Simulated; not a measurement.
# TiAl (Pm-3m): following an unstable mode, part 2 of 3

Which phase does TiAl (Pm-3m) fall into along its unstable mode, and how much energy does it gain?

DFT LDA, scalar-relativistic, plane waves, PAW.

So far, highest frequency on the path or at a solved wavevector (cm⁻¹): step 2 (the dispersion) 353. Also lowest frequency on the path (cm⁻¹): step 2 -127.

The database entry behind the starting cell lists a temperature of 1381 K, so it need not match the best structure at ambient conditions.

## Step 6: Relaxing from the distorted cell

Starting from the lowest point found, all atoms and the cell are let go, so that strain and other modes of the same symmetry can join in.

File input.yaml:

```yaml
crystal:
  lattice:
    - [3.1242198621, 0.0, 0.0]
    - [0.0, 3.1242198621, -3.1242198621]
    - [0.0, 6.2484397242, 6.2484397242]
  atoms:
    - { symbol: Ti, position: [0.5, 0.0, 0.25] }
    - { symbol: Ti, position: [0.5, 0.3723321358, 0.5] }
    - { symbol: Ti, position: [0.5, 0.0, 0.75] }
    - { symbol: Ti, position: [0.5, 0.6276678642, 0.0] }
    - { symbol: Al, position: [0.0, 0.5, 0.25] }
    - { symbol: Al, position: [0.0, -0.1357984033, 0.5] }
    - { symbol: Al, position: [0.0, 0.5, 0.75] }
    - { symbol: Al, position: [0.0, 0.1357984033, 0.0] }
kpoints:
  mp_grid: { grid: [12, 8, 4] }
hamiltonian:
  xc: lda
scf:
  occupations: { method: methfessel_paxton, width: 0.2 }
output:
  forces: true
  stress: true
  eigenvalues: true
relax:
  adjacent_minimum: "off"
  f_tol: 0.002
  max_steps: 120
  cell: { stress_tol: 0.03 }
```

The run is started by

```
> dft run input.yaml --threads 4 --pin off --max-ram 7168MiB --backend cpu --events-out ev --progress --plain --runs-dir out
```

Numbers of over 12 decimals in the logs are rounded to 6 here.

Output:

```text
[...]
Crystal: 8 atoms, lattice volume = 121.979 Å³
Basis set: ecut = 420 eV, 2405 PW (Γ)
Bands: 38, of which v1, the nominal top of the filled ones, is band 30 counted from 1 (29 counted from 0)
Symmetry: 8 space group operations
[...]
k-points: 105 of 384
[...]
SCF iter   1: F=—  HF=-11855.300468 eV  |F-HF|=—  |Δ(HF+E_count)|=         —  Δρ=7.19e-3  dr2=7.17e-2  ethr=1.77e-3  ⟨swp⟩=5.3  Hψ=16097  notcnv=0
[...]
SCF iter   7: F=-11855.282508 eV  HF=-11855.282508 eV  |F-HF|=3.38e-9  |Δ(HF+E_count)|=   5.62e-8  S|Δr|=    0.00e0  Δρ=2.04e-6  dr2=5.12e-9  ethr=1.67e-10  ⟨swp⟩=6.3  Hψ=14032  notcnv=0
SCF 1 converged in 7 iterations: F = -11855.282508 eV  dr2 = 5.12e-9
[...]
relax step   1: F+E_penalty+E_count = -11855.28250794 eV  Δ(F+E_penalty+E_count) = +0.000e0 eV  max|allowed force component| = 1.462e-1 eV/Å  Δτ_max = 0.0000 Å  P = +1.082 GPa  Ω = 121.979 Å³  (7 SCF iters, dr2 threshold 1.00e-7 eV, accepted)
Crystal: 8 atoms, lattice volume = 121.721 Å³
Basis set: ecut = 420 eV, 2367 PW (Γ)
[...]
iter 1 solved again at ethr=1.43e-4 eV; its pass at ethr=3.10e-3 eV (dr2=8.60e-2 eV) is discarded
[...]
SCF iter   6: F=-11855.708315 eV  HF=-11855.708315 eV  |F-HF|=3.42e-8  |Δ(HF+E_count)|=   4.04e-7  S|Δr|=    0.00e0  Δρ=8.47e-6  dr2=7.56e-8  ethr=1.33e-9  ⟨swp⟩=7.2  Hψ=18713  notcnv=0
SCF 2 converged in 6 iterations: F = -11855.708315 eV  dr2 = 7.56e-8
relax step   2: F+E_penalty+E_count = -11855.70831495 eV  Δ(F+E_penalty+E_count) = -4.258e-1 eV  max|allowed force component| = 1.557e-1 eV/Å  Δτ_max = 0.0448 Å  P = +0.653 GPa  Ω = 121.721 Å³  energy of the carried Pulay correction = +9.561e-5 eV  (6 SCF iters, dr2 threshold 8.00e-7 eV, accepted)
Crystal: 8 atoms, lattice volume = 120.802 Å³
Basis set: ecut = 420 eV, 2373 PW (Γ)
[...]
SCF iter   6: F=-11855.923598 eV  HF=-11855.923598 eV  |F-HF|=5.88e-8  |Δ(HF+E_count)|=   7.10e-7  S|Δr|=    0.00e0  Δρ=1.06e-5  dr2=1.29e-7  ethr=1.33e-9  ⟨swp⟩=8.1  Hψ=19551  notcnv=0
SCF 3 converged in 6 iterations: F = -11855.923598 eV  dr2 = 1.29e-7
relax step   3: F+E_penalty+E_count = -11855.92359761 eV  Δ(F+E_penalty+E_count) = -2.153e-1 eV  max|allowed force component| = 1.640e-1 eV/Å  Δτ_max = 0.0854 Å  P = +1.427 GPa  Ω = 120.802 Å³  energy of the carried Pulay correction = +4.382e-4 eV  (6 SCF iters, dr2 threshold 8.00e-7 eV, accepted)
[... from here on, the SCF cycles and remarks between the steps are left out ...]
relax step   4: F+E_penalty+E_count = -11855.96495576 eV  Δ(F+E_penalty+E_count) = -4.136e-2 eV  max|allowed force component| = 5.626e-2 eV/Å  Δτ_max = 0.1240 Å  P = +0.144 GPa  Ω = 122.072 Å³  energy of the carried Pulay correction = -3.447e-5 eV  (6 SCF iters, dr2 threshold 8.00e-7 eV, accepted)
relax step   5: F+E_penalty+E_count = -11855.96660678 eV  Δ(F+E_penalty+E_count) = -1.651e-3 eV  max|allowed force component| = 1.452e-2 eV/Å  Δτ_max = 0.0236 Å  P = -0.262 GPa  Ω = 122.470 Å³  energy of the carried Pulay correction = -1.815e-4 eV  (4 SCF iters, dr2 threshold 6.24e-7 eV, accepted)
relax step   6: F+E_penalty+E_count = -11855.96704006 eV  Δ(F+E_penalty+E_count) = -4.333e-4 eV  max|allowed force component| = 3.510e-3 eV/Å  Δτ_max = 0.0039 Å  P = +0.070 GPa  Ω = 122.152 Å³  energy of the carried Pulay correction = -6.400e-5 eV  (4 SCF iters, dr2 threshold 2.67e-7 eV, accepted)
relax step   7: F+E_penalty+E_count = -11855.96703533 eV  Δ(F+E_penalty+E_count) = +4.734e-6 eV  max|allowed force component| = 5.210e-4 eV/Å  Δτ_max = 0.0004 Å  P = -0.003 GPa  Ω = 122.218 Å³  energy of the carried Pulay correction = -8.854e-5 eV  (4 SCF iters, dr2 threshold 2.19e-8 eV, accepted)
relax step   8: F+E_penalty+E_count = -11855.97920362 eV  Δ(F+E_penalty+E_count) = -1.217e-2 eV  max|allowed force component| = 4.462e-4 eV/Å  Δτ_max = 0.0000 Å  P = +0.177 GPa  Ω = 122.218 Å³  stress off target by 4.18e-1 GPa  SCF on the basis re-selected at this cell (its energy is not comparable with the rows above)  (6 SCF iters)
relax step   9: F+E_penalty+E_count = -11855.97953712 eV  Δ(F+E_penalty+E_count) = -3.335e-4 eV  max|allowed force component| = 2.360e-3 eV/Å  Δτ_max = 0.0040 Å  P = +0.005 GPa  Ω = 122.390 Å³  energy of the carried Pulay correction = -6.420e-5 eV  (4 SCF iters, dr2 threshold 4.38e-7 eV, accepted)
relax step  10: F+E_penalty+E_count = -11855.97954476 eV  Δ(F+E_penalty+E_count) = -7.642e-6 eV  max|allowed force component| = 1.360e-4 eV/Å  Δτ_max = 0.0010 Å  P = +0.001 GPa  Ω = 122.395 Å³  energy of the carried Pulay correction = -6.608e-5 eV  (4 SCF iters, dr2 threshold 3.58e-9 eV, accepted)
[...]
SCF iter   1: F=—  HF=-11855.979609 eV  |F-HF|=—  |Δ(HF+E_count)|=         —  Δρ=5.48e-5  dr2=7.98e-8  ethr=2.34e-7  ⟨swp⟩=3.5  Hψ=26081  notcnv=0
eigensolver tolerance schedule: the retry pair's looser diagonalisation over-reported the residual by 1756.89 of it (diagonalisation noise at 0.15 of the residual, at the tolerance the schedule requests for it); recorded, not acted on — ethr = c·dr2/N_el stays at c = 1.0e-1
SCF iter   2: F=—  HF=-11855.979612 eV  |F-HF|=—  |Δ(HF+E_count)|=   3.29e-6  S|Δr|=    0.00e0  Δρ=2.78e-5  dr2=2.07e-8  ethr=1.33e-10  ⟨swp⟩=2.1  Hψ=5006  notcnv=0
[...]
SCF iter   5: F=-11855.979613 eV  HF=-11855.979613 eV  |F-HF|=1.82e-12  |Δ(HF+E_count)|=  3.64e-12  S|Δr|=    0.00e0  Δρ=2.50e-8  dr2=1.13e-12  ethr=1.00e-12  ⟨swp⟩=4.9  Hψ=13322  notcnv=0
SCF 11 converged in 5 iterations: F = -11855.979613 eV  dr2 = 1.13e-12
relax step  11: F+E_penalty+E_count = -11855.97961299 eV  Δ(F+E_penalty+E_count) = -6.823e-5 eV  max|allowed force component| = 1.319e-4 eV/Å  Δτ_max = 0.0000 Å  P = +0.001 GPa  Ω = 122.395 Å³  stress off target by 2.57e-3 GPa  SCF on the basis re-selected at this cell (its energy is not comparable with the rows above)  (5 SCF iters)
[...]
SCF converged after 5 iterations
[...]
Free energy (F): -11855.979613 eV
[...]
Internal energy: -11855.984431 eV  (E = F + TS)
E sigma→0 (E₀):  -11855.980817 eV
Entropy (-TS):   0.004818 eV (0.602 meV/atom)
Fermi energy:    11.487713 eV
[...]
--- Forces (eV/Å), atoms counted from 1 ---
  atom   1  Ti     0.00000000     0.00000000     0.00000000
  atom   2  Ti     0.00000000     0.00004570    -0.00004570
  atom   3  Ti     0.00000000     0.00000000     0.00000000
  atom   4  Ti    -0.00000000    -0.00004570     0.00004570
  atom   5  Al    -0.00000000     0.00000000     0.00000000
  atom   6  Al    -0.00000000    -0.00013188     0.00013188
  atom   7  Al     0.00000000     0.00000000     0.00000000
  atom   8  Al     0.00000000     0.00013188    -0.00013188
  max |Σ_I F_I| component: 1.26e-29 eV/Å
--- Stress (GPa, compression-positive) ---
       -0.001343      -0.000000      -0.000000
       -0.000000       0.001758      -0.000814
       -0.000000      -0.000814       0.001758
  P = ⅓ Tr σ = 0.0007 GPa (0.007 kbar)
--- Band table (eV; the first three rows and the last of 105) ---
  k-point 0: bands = [... 26 lower, 10.5909, 10.7028, 10.7645, 11.2306, 11.2739, 11.6696, 12.7260, 13.3094, ... 4 higher]
  k-point 1: bands = [... 26 lower, 10.5964, 10.7015, 11.0721, 11.2005, 11.3402, 11.5761, 12.8138, 13.3223, ... 4 higher]
  k-point 2: bands = [... 26 lower, 10.6630, 10.6630, 11.3189, 11.3189, 11.3523, 11.3523, 13.0636, 13.0636, ... 4 higher]
  k-point 104: bands = [... 26 lower, 10.3085, 10.3085, 11.4055, 11.4055, 11.5208, 11.5208, 12.1683, 12.1683, ... 4 higher]
--- Relaxed structure (9 steps of the walk, 9 accepted, 2 SCFs on fresh bases) ---
  F+E_penalty+E_count = -11855.97961299 eV   max|allowed force component| = 1.319e-4 eV/Å   (the final SCF, on the basis selected at the relaxed cell)
  cell:  # Å, volume = 122.3950 Å³
    - [2.789580, 0, 0]
    - [0, 3.422413, -3.422413]
    - [0, 6.410065, 6.410065]
  atoms:
    - { symbol: Ti, position: [0.5, 0.0, 0.25] }
    - { symbol: Ti, position: [0.5, 0.317043, 0.5] }
    - { symbol: Ti, position: [0.5, 0.0, 0.75] }
    - { symbol: Ti, position: [0.5, 0.682957, 0.0] }
    - { symbol: Al, position: [0, 0.5, 0.25] }
    - { symbol: Al, position: [0, -0.176825, 0.5] }
    - { symbol: Al, position: [0, 0.500000, 0.75] }
    - { symbol: Al, position: [0, 0.176825, 0.0] }
```

Elapsed: 71 s, on 4 threads of Arm Neoverse V2, shared host; peak memory 0.69 GiB; 4.6 min of CPU time.

Step by step:

```
step  energy less that of the first step (eV)  largest force component (eV/Å)  pressure (GPa)  volume (Å³)
   1                                   0.0000                          0.1462            1.08       121.98
   2                                  -0.4258                          0.1557            0.65       121.72
   3                                  -0.6411                          0.1640            1.43       120.80
   4                                  -0.6824                          0.0563            0.14       122.07
   5                                  -0.6841                          0.0145           -0.26       122.47
   6                                  -0.6845                          0.0035            0.07       122.15
   7                                  -0.6845                          0.0005            0.00       122.22
  8*                                  -0.6967                          0.0004            0.18       122.22
   9                                  -0.6970                          0.0024            0.00       122.39
  10                                  -0.6970                          0.0001            0.00       122.39
 11*                                  -0.6971                          0.0001            0.00       122.39
```

Relaxation steps marked * repeat the geometry before them on a plane-wave basis chosen anew for their cell, so energy and pressure can jump there.

Forces are held to the 8 operations that the run works with; a distortion that breaks them can't arise in this run.

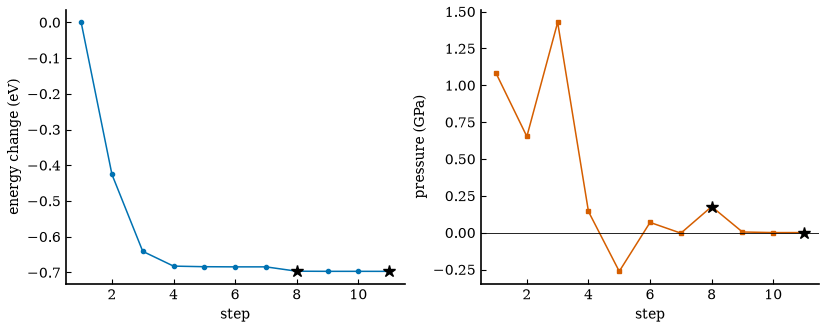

Energy and pressure along the relaxation. Stars mark steps on a basis chosen anew.

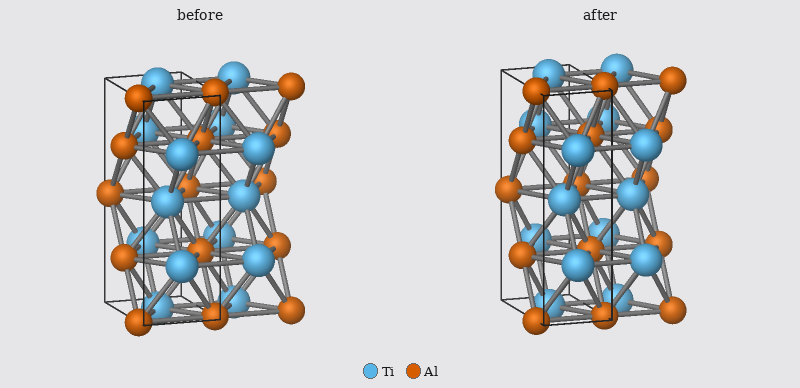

The structure before and after the relaxation, drawn at the same scale.

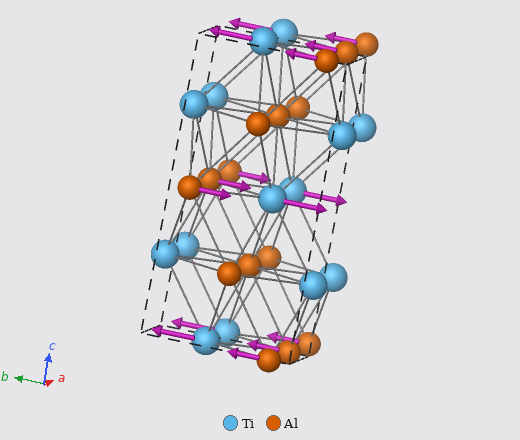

Displacements in the relaxation, exaggerated, measured against the changing cell; the longest in the cell stands for 0.27 Å. 2×1×1 cells are drawn. Some periodic images of atoms are drawn too.

```
     cell as run  before  after   change
           a (Å)   3.124  2.790  -10.7 %
           b (Å)   4.418  4.840   +9.5 %
           c (Å)   8.837  9.065   +2.6 %
volume (Å³/atom)   15.25  15.30   +0.3 %
```

The atoms that moved most (Å, as changes of fractional coordinates times the final cell):

```
atom     dx      dy      dz  length
 Ti2  0.000  -0.189   0.189   0.268
 Ti4  0.000   0.189  -0.189   0.268
 Al6  0.000  -0.140   0.140   0.199
 Al8  0.000   0.140  -0.140   0.199
```

This step gave:

```
pressure        : 7.25e-4 GPa
volume per atom : 15.30 Å³
```

The distorted start has space group Pmma; the relaxation ends in Pmma.

## Step 7: The new phase in its own primitive cell

The relaxed structure is symmetrised, reduced to its primitive cell and relaxed tightly, as its phonons need.

File input.yaml:

```yaml
crystal:
  lattice:
    - [9.0652014125, 0.0, 0.0]
    - [0.0, 2.7895796113, 0.0]
    - [0.0, 0.0, 4.8400227553]
  atoms:
    - { symbol: Ti, position: [0.0, 0.5, 0.0] }
    - { symbol: Ti, position: [0.25, 0.5, 0.3170431653] }
    - { symbol: Ti, position: [0.5, 0.5, 0.0] }
    - { symbol: Ti, position: [0.75, 0.5, 0.6829568347] }
    - { symbol: Al, position: [0.0, 0.0, 0.5] }
    - { symbol: Al, position: [0.25, 0.0, 0.8231751171] }
    - { symbol: Al, position: [0.5, 0.0, 0.5] }
    - { symbol: Al, position: [0.75, 0.0, 0.1768248829] }
kpoints:
  mp_grid: { grid: [4, 12, 8] }
hamiltonian:
  xc: lda
scf:
  occupations: { method: methfessel_paxton, width: 0.2 }
output:
  forces: true
  stress: true
  eigenvalues: true
relax:
  adjacent_minimum: "off"
  f_tol: 0.001
  max_steps: 60
  cell: { stress_tol: 0.01 }
```

Output:

```text
[...]
Crystal: 8 atoms, lattice volume = 122.395 Å³
Basis set: ecut = 420 eV, 2387 PW (Γ)
Bands: 38, of which v1, the nominal top of the filled ones, is band 30 counted from 1 (29 counted from 0)
Symmetry: 8 space group operations
[...]
k-points: 105 of 384
[...]
- [0.0, 2.7895796113, 0.0]
    - [0.0, 0.0, 4.8400227553]
  atoms:
    - { symbol: Ti, position: [0.0, 0.5, 0.0] }
    - { symbol: Ti, position: [0.25, 0.5, 0.3170431653] }
    - { symbol: Ti, position: [0.5, 0.5, 0.0] }
    - { symbol: Ti, position: [0.750000, 0.5, 0.682957] }
    - { symbol: Al, position: [0.0, 0.0, 0.500000] }
    - { symbol: Al, position: [0.25, 0.0, 0.823175] }
    - { symbol: Al, position: [0.5, 0.0, 0.500000] }
    - { symbol: Al, position: [0.750000, 0.0, 0.176825] }
[key lines of the parts left out:]
SCF converged after 5 iterations
Free energy (F): -11855.979613 eV
Fermi energy:    11.487713 eV
P = ⅓ Tr σ = 0.0007 GPa (0.007 kbar)
```

The job ended after 13 s (4 threads; peak memory 0.68 GiB).

Little changed from the start: no atom moved by 0.005 Å and no cell edge by 0.1 %.

The largest force component left is 0.19 meV/Å and the pressure is 0.001 GPa, within the tolerances set. The cell now holds 15.30 Å³/atom.

[end of part 2 of 3]

[Logs are printed without paths, hosts, clocks, repeated set-up lines and the standing remarks that a program may print on its own settings, such as how far it seeks lower states.]

[Hosts, paths, dates, database ids (printed as entryN), source tags and the programs' standing remarks are cut or masked in the printed files.]
